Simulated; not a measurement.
# Bands by layer and vacuum level of the (110) face of SrAlSi (18-atom slab)

Aim: the bands that angle-resolved photoemission would see on the (110) face of SrAlSi (18-atom slab), and the vacuum level.

Program: an electronic-structure code. Level of theory: DFT, PBEsol, plane-wave PAW, default files, scalar-relativistic. Results are calculated unless marked as measured.

## 1. Starting point

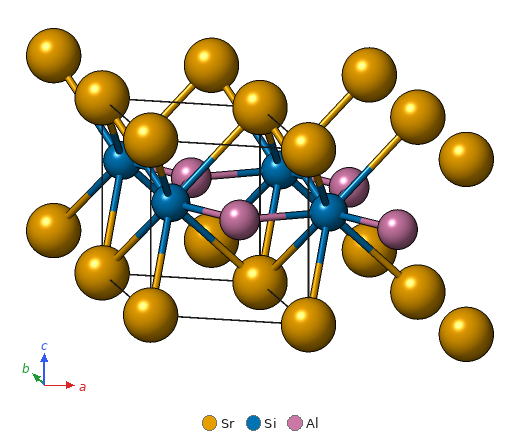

The cell as given, slightly off an axis (strontium orange, silicon blue, aluminium pink). 2×2×1 cells are drawn. Bonds to atoms that aren't drawn are left out. Some periodic images of atoms are drawn too.

Coordinates:

```cif
data_structure
_symmetry_space_group_name_H-M 'P-6m2'
_symmetry_Int_Tables_number 187
_cell_length_a 4.2498
_cell_length_b 4.2498
_cell_length_c 4.7795
_cell_angle_alpha 90.000
_cell_angle_beta 90.000
_cell_angle_gamma 120.000
_cell_volume 74.76
loop_
_atom_site_label
_atom_site_type_symbol
_atom_site_symmetry_multiplicity
_atom_site_Wyckoff_symbol
_atom_site_fract_x
_atom_site_fract_y
_atom_site_fract_z
_atom_site_occupancy
Sr1 Sr 1 a 0.00000 0.00000 0.00000 1
Si1 Si 1 d 0.33333 0.66667 0.50000 1
Al1 Al 1 f 0.66667 0.33333 0.50000 1
```

## 2. The crystal that the slab is cut from

The crystal itself, as given and without relaxation, is the reference for what the surface changes.

input.yaml

```yaml
crystal:
  lattice:
    - [4.2497802178, 0.0, 0.0]
    - [-2.1248901089, 3.6804176291, 0.0]
    - [0.0, 0.0, 4.77949609]
  atoms:
    - { symbol: Sr, position: [0.0, 0.0, 0.0] }
    - { symbol: Si, position: [0.3333333333, 0.6666666667, 0.5] }
    - { symbol: Al, position: [0.6666666667, 0.3333333333, 0.5] }
kpoints:
  mp_grid: { grid: [6, 6, 6] }
scf:
  occupations: { method: fermi_dirac, width: 0.05 }
  n_extra_bands: 4
hamiltonian:
  xc: pbesol
  pseudopotentials: { kind: paw }
output:
  forces: true
  stress: true
```

Launch:

```
$ dft run input.yaml --threads 4 --pin off --max-ram 12288MiB --backend cpu --events-out ev --progress --plain --runs-dir out
```

Numbers of over 12 decimals in the logs are rounded to 6 here.

The program printed:

```text
scf.n_extra_bands = 4 over 9 filled bands (N_el = 17.0): the run solves 13 bands
Engine: dft, aarch64-unknown-linux-gnu
Pseudopotentials: kind: paw
Pseudopotential: Sr, paw, valence charge 10, recommended cutoff 420 eV (normal), Sr.paw
Pseudopotential: Si, paw, valence charge 4, recommended cutoff 420 eV (normal), Si.paw
Pseudopotential: Al, paw, valence charge 3, recommended cutoff 420 eV (normal), Al.paw
Functional definition: PBEsol
  exchange = pbesol_x
  correlation = pbesol_c
Crystal: 3 atoms, lattice volume = 74.756 Å³
Basis set: ecut = 420 eV, 1473 PW (Γ), exchange–correlation on 60×60×64 points (8 copies of the dense FFT grid, shifted against one another)
Bands: 13, of which v1, the nominal top of the filled ones, is band 9 counted from 1 (8 counted from 0)
Symmetry: 12 space group operations
Space group: P-6m2 (ITA 187), of the structure as read, at distance tolerance 4.2e-5 Å
k-points: 28 of 216 (time reversal used)
Non-local potential: Sr, projectors of the file, l = 0: 3, l = 1: 2, l = 2: 2
Non-local potential: Si, projectors of the file, l = 0: 2, l = 1: 2, l = 2: 2
Non-local potential: Al, projectors of the file, l = 0: 2, l = 1: 2, l = 2: 1
PAW form: soft (Blöchl's): semilocal exchange-correlation on the pseudo side does not see the compensation charge
PAW frozen core: Sr, regenerated for the run's functional, and the local potential with it (the file was generated under x = pbe(κ = 0.804, μ = 0.219515), c = pbe(β = 0.066725))
PAW frozen core: Si, regenerated for the run's functional, and the local potential with it (the file was generated under x = pbe(κ = 0.804, μ = 0.219515), c = pbe(β = 0.066725))
PAW frozen core: Al, regenerated for the run's functional, and the local potential with it (the file was generated under x = pbe(κ = 0.804, μ = 0.219515), c = pbe(β = 0.066725))
PAW one-centre angular grid: Sr, 110 points (default); XC on 64 Gauss nodes
PAW one-centre angular grid: Si, 110 points (default); XC on 64 Gauss nodes
PAW one-centre angular grid: Al, 110 points (default); XC on 64 Gauss nodes
Initial density: superposition of atomic densities (neutral atoms: chi_scale 0, normalization atom), corrected by the library's trained network
Initial wavefunctions: pseudopotential atomic-orbital guess
Functional: x = pbesol(κ = 0.804, μ = 0.123457), c = pbesol(β = 0.046)
SCF iter   1: F=—  HF=-4639.510618 eV  |F-HF|=—  |Δ(HF+E_count)|=         —  Δρ=4.26e-3  dr2=3.26e-2  ethr=1.77e-3  ⟨swp⟩=7.2  Hψ=2745  notcnv=0
preconditioner: auto → none  [metal: Δε(μ)=0.099 eV  Ē_g=6.573 eV  σ=0.050 eV  W_gap=0.44  n_scr=8 (ndim 8)  ℏωp=12.9 eV  f_vac=0.000  D(μ)=1.52/eV (n_scr^D=8)  sad-step TF]
SCF iter   2: F=—  HF=-4639.505139 eV  |F-HF|=—  |Δ(HF+E_count)|=   5.48e-3  Δρ=2.76e-3  dr2=1.49e-2  ethr=1.92e-4  ⟨swp⟩=1.5  Hψ=617  notcnv=0
SCF iter   3: F=—  HF=-4639.502191 eV  |F-HF|=—  |Δ(HF+E_count)|=   2.95e-3  Δρ=9.91e-4  dr2=2.14e-3  ethr=8.76e-5  ⟨swp⟩=2.8  Hψ=643  notcnv=0
SCF iter   4: F=—  HF=-4639.501411 eV  |F-HF|=—  |Δ(HF+E_count)|=   7.81e-4  Δρ=2.87e-4  dr2=9.08e-5  ethr=1.26e-5  ⟨swp⟩=2.2  Hψ=486  notcnv=0
SCF iter   5: F=—  HF=-4639.501374 eV  |F-HF|=—  |Δ(HF+E_count)|=   3.68e-5  Δρ=1.18e-4  dr2=3.16e-5  ethr=5.34e-7  ⟨swp⟩=2.9  Hψ=622  notcnv=0
SCF iter   6: F=—  HF=-4639.501364 eV  |F-HF|=—  |Δ(HF+E_count)|=   9.80e-6  Δρ=3.20e-5  dr2=2.31e-6  ethr=1.86e-7  ⟨swp⟩=2.1  Hψ=461  notcnv=0
SCF iter   7: F=—  HF=-4639.501364 eV  |F-HF|=—  |Δ(HF+E_count)|=   7.56e-7  Δρ=9.79e-6  dr2=1.90e-7  ethr=1.36e-8  ⟨swp⟩=2.1  Hψ=451  notcnv=0
SCF iter   8: F=-4639.501364 eV  HF=-4639.501364 eV  |F-HF|=1.46e-9  |Δ(HF+E_count)|=   5.88e-8  Δρ=1.16e-6  dr2=1.87e-9  ethr=5.88e-10  ⟨swp⟩=5.0  Hψ=1301  notcnv=0
SCF 1 converged in 8 iterations: F = -4639.501364 eV  dr2 = 1.87e-9
  greatest PAW one-centre occupation: 0.986 electrons in one spin orbital (limit 2), on the Sr atom at site 0 (counted from 0), in its partial waves of l = 0
SCF converged after 8 iterations
Free energy (F): -4639.501364 eV
Harris-Foulkes:  -4639.501364 eV  (|F-HF|=1.46e-9)
Internal energy: -4639.488861 eV  (E = F + TS)
E sigma→0 (E₀):  -4639.495112 eV
Entropy (-TS):   -0.012503 eV (-4.168 meV/atom)
Fermi energy:    7.122920 eV
--- Per-component energies (eV) ---
  E_band       = -88.325088
  E_kinetic    = 306.807168
  E_local      = -704.841355  (includes V_loc(G=0)·N_el)
  E_nonlocal   = 239.455016
  E_hartree    = 177.171277
  E_xc         = -264.859091
  E_vxc        = -236.387513  (∫ρ·V_xc dr)
  E_paw        = -3598.198848  (= ΣΔE_a)
  E_vpaw       = -47.700618  (= ΣTr[D̂ρ^β])
  E_aug_tail   = 0.000002  (compensation charges beyond the density's cutoff)
  E_ewald      = -795.208076
  E_core_change = 0.185047  (= ΣΔE_core)
  E_smearing   = -0.012503  (= −TS)
  E_closure    = -0.000000  (closes the sum)
  Σ components = -4639.501364   (vs F -4639.501364, Δ=0.00e0)
--- Forces (eV/Å), atoms counted from 1 ---
  atom   1  Sr     0.00000000    -0.00000000     0.00000000
  atom   2  Si     0.00000000    -0.00000000     0.00000000
  atom   3  Al    -0.00000000     0.00000000     0.00000000
  max |Σ_I F_I| component: 1.11e-16 eV/Å
--- Stress (GPa, compression-positive) ---
       -0.829070       0.000000       0.000000
        0.000000      -0.829070       0.000000
        0.000000       0.000000      -2.371986
  P = ⅓ Tr σ = -1.3434 GPa (-13.434 kbar)
```

It took 0.76 s on 4 threads of Arm Neoverse V2, shared host; peak memory 0.35 GiB; 2.5 s of CPU time.

This step gave:

* free energy: -4639.5014 eV
* energy at zero smearing: -4639.4951 eV
* smearing term TS: 0.01250 eV
* Fermi energy: 7.123 eV
* symmetry operations: 12
* pressure: -1.343 GPa

The run ends at a pressure of -1.34 GPa.

## 3. Relaxing the atoms

System of this step: SrAlSi. The cell holds 18 atoms: 6 Sr, 6 Al and 6 Si. Cell: a = 4.779 Å, b = 7.361 Å, c = 26.624 Å, α = 90.0°, β = 90.0°, γ = 90.0°. It derives from SrAlSi. How the cell was made: stoichiometric; both faces alike. Regions: L1, 3 atoms (1 Al, 1 Sr and 1 Si); L2, 3 atoms (1 Al, 1 Sr and 1 Si); L3, 3 atoms (1 Si, 1 Al and 1 Sr); mid, 3 atoms (1 Sr, 1 Al and 1 Si); rest, 6 atoms (2 Si, 2 Sr and 2 Al). Vacuum lies along c.

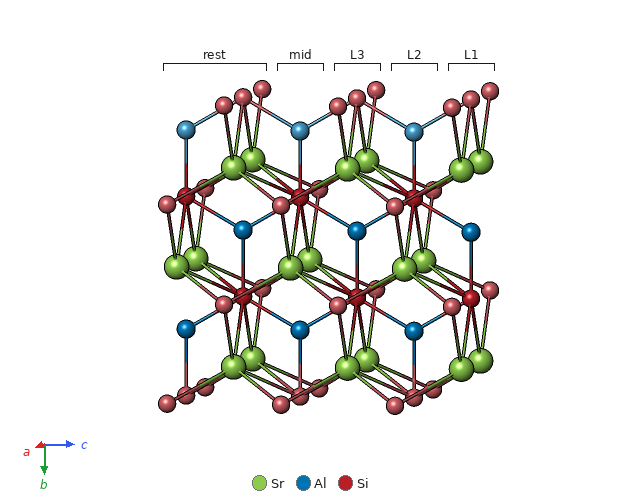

The cell of this step (strontium green, aluminium blue, silicon red). Some periodic images of atoms are drawn too.

The cut or typed positions aren't at rest, and spectra shift with geometry, so the relaxation comes first. 6 atoms are held to stand for the bulk.

input.yaml

```yaml
crystal:
  lattice:
    - [4.77949609, 0.0, 0.0]
    - [0.0, 7.3608352582, 0.0]
    - [0.0, 0.0, 26.6244505445]
  atoms:
    - { symbol: Sr, position: [0.0, 0.0, 0.699524316] }
    - { symbol: Al, position: [0.5, 0.333333333, 0.699524316] }
    - { symbol: Si, position: [0.5, 0.666666667, 0.699524316] }
    - { symbol: Sr, position: [0.0, 0.5, 0.619714589] }
    - { symbol: Al, position: [0.5, 0.833333333, 0.619714589] }
    - { symbol: Si, position: [0.5, 0.166666667, 0.619714589] }
    - { symbol: Sr, position: [0.0, 0.0, 0.539904863] }
    - { symbol: Al, position: [0.5, 0.333333333, 0.539904863] }
    - { symbol: Si, position: [0.5, 0.666666667, 0.539904863] }
    - { symbol: Sr, position: [0.0, 0.5, 0.460095137] }
    - { symbol: Al, position: [0.5, 0.833333333, 0.460095137] }
    - { symbol: Si, position: [0.5, 0.166666667, 0.460095137] }
    - { symbol: Si, position: [0.5, 0.666666667, 0.380285411] }
    - { symbol: Sr, position: [0.0, 0.0, 0.380285411] }
    - { symbol: Al, position: [0.5, 0.333333333, 0.380285411] }
    - { symbol: Sr, position: [0.0, 0.5, 0.300475684] }
    - { symbol: Al, position: [0.5, 0.833333333, 0.300475684] }
    - { symbol: Si, position: [0.5, 0.166666667, 0.300475684] }
kpoints:
  mp_grid: { grid: [6, 4, 1] }
scf:
  occupations: { method: fermi_dirac, width: 0.05 }
  n_extra_bands: 14
hamiltonian:
  xc: pbesol
  pseudopotentials: { kind: paw }
output:
  forces: true
  write_potential: true
  volumetric_format: []
relax:
  f_tol: 0.03
  max_steps: 45
  constraints: [{ sites: [6, 7, 8, 9, 10, 11] }]
```

The program printed:

```text
[...]
Crystal: 18 atoms, lattice volume = 936.677 Å³
Basis set: ecut = 420 eV, 18239 PW (Γ), exchange–correlation on 64×100×360 points (8 copies of the dense FFT grid, shifted against one another)
Bands: 65, of which v1, the nominal top of the filled ones, is band 51 counted from 1 (50 counted from 0)
Symmetry: 4 space group operations
[...]
k-points: 12 of 24 (time reversal used)
[...]
SCF iter   1: F=—  HF=-27832.265630 eV  |F-HF|=—  |Δ(HF+E_count)|=         —  Δρ=2.54e-3  dr2=1.54e-1  ethr=1.77e-3  ⟨swp⟩=12.8  Hψ=5048  notcnv=0  defer=13
[...]
SCF iter   6: F=-27832.233309 eV  HF=-27832.233310 eV  |F-HF|=5.17e-7  |Δ(HF+E_count)|=   4.08e-6  Δρ=1.31e-5  dr2=3.62e-6  ethr=2.21e-8  ⟨swp⟩=15.0  Hψ=8702  notcnv=0
SCF 1 converged in 6 iterations: F = -27832.233309 eV  dr2 = 3.62e-6
[...]
relax step   1: F+E_penalty+E_count = -27832.23330905 eV  Δ(F+E_penalty+E_count) = +0.000e0 eV  max|allowed force component| = 4.225e-1 eV/Å  Δτ_max = 0.0000 Å  (6 SCF iters, dr2 threshold 2.25e-5 eV, accepted)
[...]
iter 1 solved again at ethr=2.26e-4 eV; its pass at ethr=3.10e-3 eV (dr2=2.30e-1 eV) is discarded
SCF iter   1: F=—  HF=-27832.440433 eV  |F-HF|=—  |Δ(HF+E_count)|=         —  Δρ=2.60e-3  dr2=2.66e-1  ethr=2.26e-4  ⟨swp⟩=2.3  Hψ=3154  notcnv=0  defer=38
eigensolver tolerance schedule calibrated: the retry pair's looser diagonalisation under-reported the residual by θ = 0.14 (0.12/decade); ethr = c·dr2/N_el runs at the constant in force after the calibration composes with the one it found (an armed cap, an earlier calibration), c = 7.1e-2
[...]
SCF iter   2: F=—  HF=-27832.420803 eV  |F-HF|=—  |Δ(HF+E_count)|=   1.96e-2  Δρ=1.18e-3  dr2=3.08e-2  ethr=1.84e-4  ⟨swp⟩=3.7  Hψ=1349  notcnv=0  defer=38
[...]
SCF iter   5: F=-27832.414905 eV  HF=-27832.414906 eV  |F-HF|=1.60e-6  |Δ(HF+E_count)|=   7.97e-7  Δρ=1.94e-5  dr2=8.97e-6  ethr=7.73e-9  ⟨swp⟩=13.3  Hψ=8490  notcnv=0
SCF 2 converged in 5 iterations: F = -27832.414905 eV  dr2 = 8.97e-6
relax step   2: F+E_penalty+E_count = -27832.41490464 eV  Δ(F+E_penalty+E_count) = -1.816e-1 eV  max|allowed force component| = 1.564e-1 eV/Å  Δτ_max = 0.1879 Å  (5 SCF iters, dr2 threshold 1.12e-5 eV, accepted)
SCF iter   1: F=—  HF=-27832.438362 eV  |F-HF|=—  |Δ(HF+E_count)|=         —  Δρ=1.16e-3  dr2=2.63e-2  ethr=8.36e-4  ⟨swp⟩=5.6  Hψ=1894  notcnv=0  defer=37
[...]
SCF iter   6: F=-27832.437682 eV  HF=-27832.437682 eV  |F-HF|=1.27e-7  |Δ(HF+E_count)|=   3.24e-7  Δρ=5.39e-6  dr2=5.25e-7  ethr=1.50e-9  ⟨swp⟩=14.0  Hψ=7461  notcnv=0
SCF 3 converged in 6 iterations: F = -27832.437682 eV  dr2 = 5.25e-7
  Residual-converged pass: ⟨swp⟩=1.1  Hψ=829  notcnv=0  max |occ|·‖R‖ = 7.1e-9 eV (tolerance 1.0e-8 eV)  dr2=5.25e-7  dr2_onsite=1.04e-8  max |Δocc| = 8.1e-11
relax step   3: F+E_penalty+E_count = -27832.43768222 eV  Δ(F+E_penalty+E_count) = -2.278e-2 eV  max|allowed force component| = 9.403e-2 eV/Å  Δτ_max = 0.0902 Å  (6 SCF iters, dr2 threshold 1.53e-6 eV, accepted)
[...]
relax step   4: F+E_penalty+E_count = -27832.43973317 eV  Δ(F+E_penalty+E_count) = -2.051e-3 eV  max|allowed force component| = 1.442e-2 eV/Å  Δτ_max = 0.0138 Å  (5 SCF iters, dr2 threshold 1.21e-6 eV, accepted)
[...]
SCF iter   3: F=-27832.439733 eV  HF=-27832.439733 eV  |F-HF|=7.55e-9  |Δ(HF+E_count)|=   2.03e-8  Δρ=9.17e-7  dr2=2.61e-8  ethr=9.80e-11  ⟨swp⟩=9.8  Hψ=6293  notcnv=0
SCF 5 converged in 3 iterations: F = -27832.439733 eV  dr2 = 2.61e-8
relax step   5: F+E_penalty+E_count = -27832.43973346 eV  Δ(F+E_penalty+E_count) = -2.880e-7 eV  max|allowed force component| = 1.457e-2 eV/Å  Δτ_max = 0.0000 Å  (3 SCF iters, accepted)
NSCF: frozen V_eff on 12 k-points
the band table was solved once a step of the walk had ended and its energy, with any forces and stress, was formed, with the checks that follow a solve (4938 applications of the Hamiltonian). They found nothing against the state; the energy, forces and stress were not computed again (output.eigenvalues in the input reference)
WARN: The output density's exchange-correlation potential varies sharply where the density is thin. Do not read a vacuum level from v_tot or v_xc, or from such a field of the output density. On a cell that repeats whose density bears no net charge and no dipole along the vacuum's axis use v_es (v_loc + v_h of the components); under efield.dipole_correction with no amplitude use v_es + v_field, which holds any externa [...]
SCF converged after 3 iterations
Free energy (F): -27832.439733 eV
[...]
Internal energy: -27832.374603 eV  (E = F + TS)
E sigma→0 (E₀):  -27832.407168 eV
Entropy (-TS):   -0.065130 eV (-3.618 meV/atom)
Fermi energy:    1.408673 eV
[...]
--- Forces (eV/Å), atoms counted from 1 ---
  atom   1  Sr     0.00000000    -0.00234153    -0.00123246
  atom   2  Al     0.00000000     0.00488456    -0.00202622
  atom   3  Si     0.00000000    -0.01457398    -0.00103633
  atom   4  Sr     0.00000000     0.00239391     0.00598540
  atom   5  Al     0.00000000    -0.00346575    -0.00192063
  atom   6  Si     0.00000000     0.01035925    -0.00484907
  atom   7  Sr     0.00000000     0.02182548     0.09703200
  atom   8  Al     0.00000000    -0.15026931     0.15288612
  atom   9  Si     0.00000000     0.13116500    -0.08582296
  atom  10  Sr     0.00000000     0.02182548    -0.09703200
  atom  11  Al     0.00000000    -0.15026931    -0.15288612
  atom  12  Si     0.00000000     0.13116500     0.08582296
  atom  13  Si     0.00000000     0.01035925     0.00484907
  atom  14  Sr     0.00000000     0.00239391    -0.00598540
  atom  15  Al     0.00000000    -0.00346575     0.00192063
  atom  16  Sr     0.00000000    -0.00234153     0.00123246
  atom  17  Al     0.00000000     0.00488456     0.00202622
  atom  18  Si     0.00000000    -0.01457398     0.00103633
  max |Σ_I F_I| component: 4.47e-5 eV/Å
--- Band table (eV; the first three rows and the last of 12) ---
  k-point 0: bands = [... 47 lower, 0.8456, 0.9530, 1.3676, 1.4917, 1.9875, 2.0246, 2.1461, 2.4336, ... 10 higher]
  k-point 1: bands = [... 47 lower, 0.8779, 0.9802, 1.3150, 1.6186, 1.8131, 2.1414, 2.3786, 2.4093, ... 10 higher]
  k-point 2: bands = [... 47 lower, 0.8055, 0.8736, 0.8736, 1.5953, 1.5953, 2.1956, 2.1956, 2.6200, ... 10 higher]
  k-point 11: bands = [... 47 lower, 0.6061, 0.7772, 0.7772, 1.1369, 1.1369, 1.5560, 1.5560, 1.9625, ... 10 higher]
--- Relaxed structure (5 steps of the walk, 5 accepted, 0 SCFs on fresh bases) ---
  F+E_penalty+E_count = -27832.43973346 eV   max|allowed force component| = 1.457e-2 eV/Å
  atoms:
    - { symbol: Sr, position: [0.0, -0.027526, 0.706763] }
    - { symbol: Al, position: [0.5, 0.333273, 0.704382] }
    - { symbol: Si, position: [0.5, 0.669649, 0.699217] }
    - { symbol: Sr, position: [0.0, 0.495043, 0.623740] }
    - { symbol: Al, position: [0.5, 0.830949, 0.620333] }
    - { symbol: Si, position: [0.5, 0.168239, 0.620685] }
    - { symbol: Sr, position: [0.0, 0.0, 0.539904863] }
    - { symbol: Al, position: [0.5, 0.333333333, 0.539904863] }
    - { symbol: Si, position: [0.5, 0.666666667, 0.539904863] }
    - { symbol: Sr, position: [0.0, 0.5, 0.460095] }
    - { symbol: Al, position: [0.5, 0.833333333, 0.460095] }
    - { symbol: Si, position: [0.5, 0.166666667, 0.460095] }
    - { symbol: Si, position: [0.5, 0.668239, 0.379315] }
    - { symbol: Sr, position: [0.0, -0.00495687, 0.376260] }
    - { symbol: Al, position: [0.5, 0.330949, 0.379667] }
    - { symbol: Sr, position: [0.0, 0.472474, 0.293237] }
    - { symbol: Al, position: [0.5, 0.833273, 0.295618] }
    - { symbol: Si, position: [0.5, 0.169649, 0.300783] }
```

It took 67 s on 4 threads; peak memory 1.7 GiB; 4.4 min of CPU time.

Step by step:

```csv
step,energy less that of the first step (eV),largest force component (eV/Å)
1,0.0000,0.4225
2,-0.1816,0.1564
3,-0.2044,0.0940
4,-0.2064,0.0144
5,-0.2064,0.0146
```

Forces are held to the 4 operations that the run works with; a distortion that breaks them can't arise in this run.

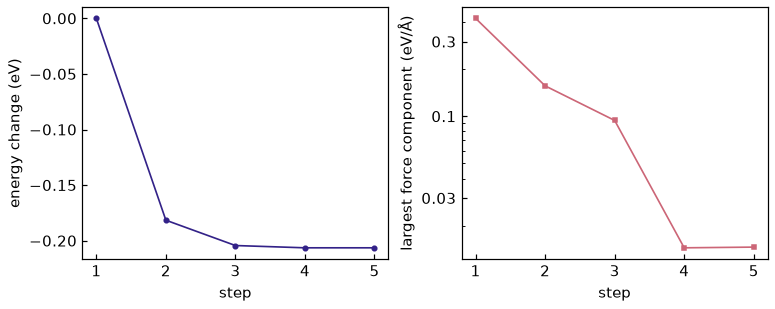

Energy and largest force along the relaxation.

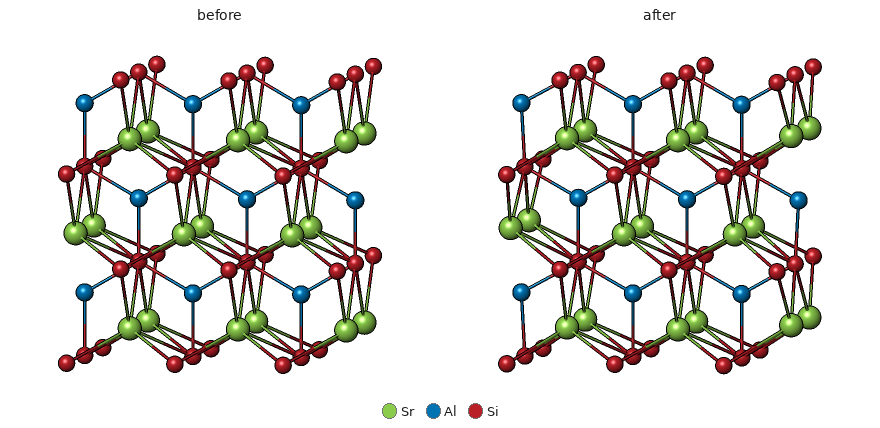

The structure before and after the relaxation, drawn at the same scale.

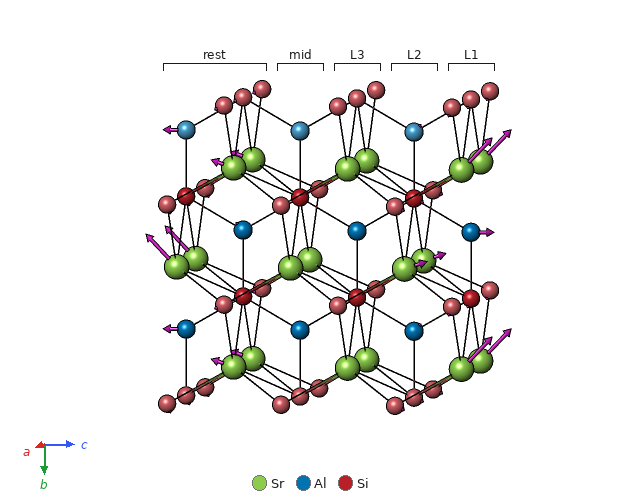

Displacements in the relaxation, exaggerated; the longest in the cell stands for 0.28 Å. Some periodic images of atoms are drawn too.

The atoms that moved most (Å):

```
atom     dx      dy      dz  length
Sr16  0.000  -0.203  -0.193   0.280
 Sr1  0.000  -0.203   0.193   0.280
Al17  0.000   0.000  -0.129   0.129
 Al2  0.000   0.000   0.129   0.129
 Sr4  0.000  -0.036   0.107   0.113
Sr14  0.000  -0.036  -0.107   0.113
Si13  0.000   0.012  -0.026   0.028
 Si6  0.000   0.012   0.026   0.028
```

Numbers from this step:

```
free energy               : -27832.4397 eV
energy at zero smearing   : -27832.4072 eV
smearing term TS          : 0.06513 eV
Fermi energy              : 1.409 eV
symmetry operations       : 4
work function, upper face : 3.801 eV
work function, lower face : 3.801 eV
```

The relaxation ends 11 meV an atom lower, with a largest force component of 0.015 eV/Å on the free atoms.

(Continued in part 2 of 3.)

[Logs are printed without paths, hosts, clocks, repeated set-up lines and the standing remarks that a program may print on its own settings, such as how far it seeks lower states.]

[Hosts, paths, dates, database ids (printed as entryN), source tags and the programs' standing remarks are cut or masked in the printed files.]

[Maps of the electrostatic potential energy from the program leave out the sawtooth potential of an applied field or a dipole correction, so their vacuum need not be flat; work functions include it.]
